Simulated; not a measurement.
# Lattice thermal conductivity of diamond from first principles

Diamond (C) in the cubic space group Fd3̄m, a = 3.531 Å. LDA force constants from the program, at the computed lattice constants; third-order terms from a 4 × 4 × 4 supercell, between atoms up to 4.0 Å apart, 29 × 29 × 29 phonon wavevectors.

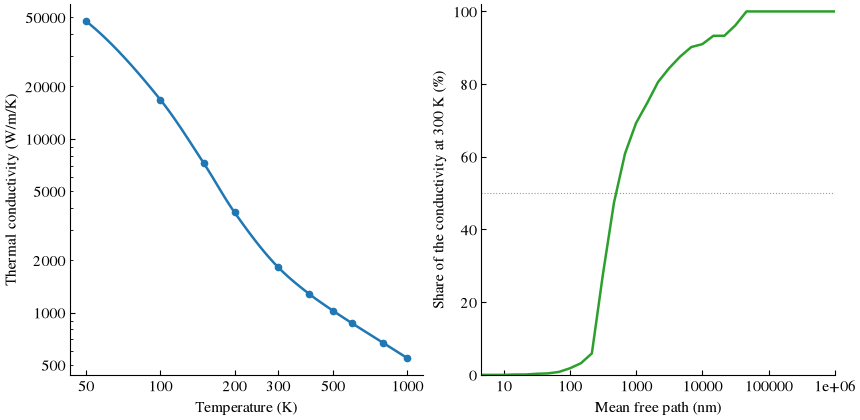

At 300 K the lattice conducts 1800 W/m/K. From 300 K up the conductivity falls as T to the power −0.99, close to the 1/T that scattering between three phonons gives. Half of the heat at 300 K is carried by phonons with mean free paths under 490 nm. A film or grain of 500 nm would therefore conduct clearly worse than the bulk. Steps at the longest paths come from the finite mesh of wavevectors. Three-phonon scattering and scattering by natural isotopes are included in the relaxation-time approximation, which counts normal processes as resistive and so tends to lie low. Four-phonon processes, which would lower the values, aren't included, nor are surfaces and defects, which limit real samples at low temperature.

Measured cost: 1.7 min on 1 × NVIDIA GB200 with 18 threads of Arm Neoverse V2, shared host (finite-displacement phonons and thermal conductivity, LDA, C, 2 atoms in the unit cell, k-mesh 12×12×12, cutoff 420 eV, supercell 4×4×4, third-order supercell 4×4×4, dense mesh 29×29×29).
